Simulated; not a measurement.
# Electron bands of CdS under strain

Greenockite (CdS) (space group P6₃mc, No. 186); a = 4.150 Å and c = 6.737 Å. Calculated with the LDA functional (a plane-wave cutoff of 420 eV and 6 × 6 × 4 k-points). Changes of the cell edges count from the unstrained cell. Each panel has its zero at its own valence-band top.

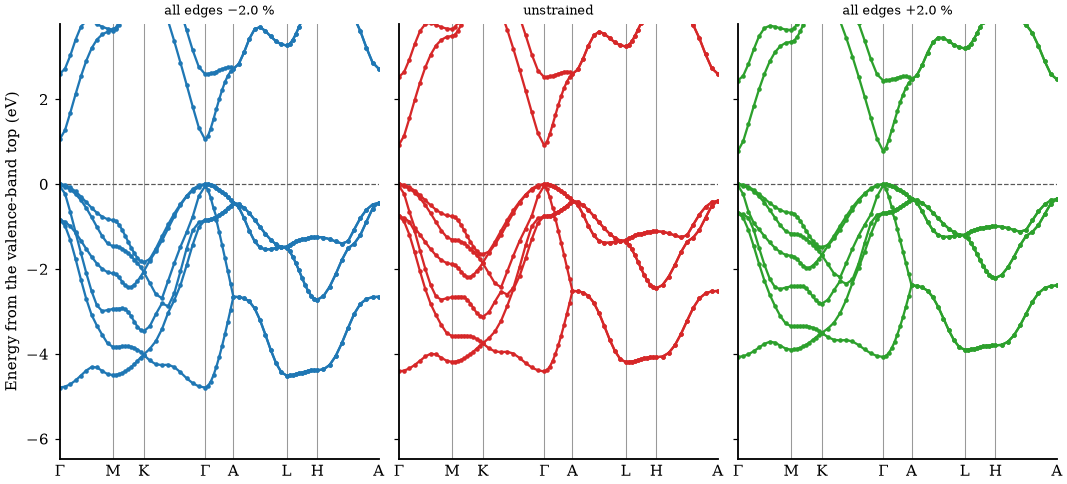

| cell | gap on the path (eV) | smallest vertical gap (eV) | valence top | conduction bottom |
| --- | --- | --- | --- | --- |
| all edges −2.0 % | 1.05 | 1.05 | Γ | Γ |
| unstrained | 0.91 | 0.91 | Γ | Γ |
| all edges +2.0 % | 0.78 | 0.78 | Γ | Γ |

The gap on this path is largest at all edges −2.0 %, 1.05 eV, and smallest at all edges +2.0 %, 0.78 eV. LDA as a rule gives too small a gap, so the measured one is probably larger. The run leaves out spin–orbit coupling, which splits some of these bands by up to a few tenths of an eV.

What the underlying runs cost (SCF and bands, LDA, CdS, 4 atoms, k-mesh 6×6×4, cutoff 420 eV): 3 runs, 1.3 to 2 s each, on 1 × NVIDIA GB200 (shared by up to 2 runs) with 16 threads of Arm Neoverse V2, shared host.
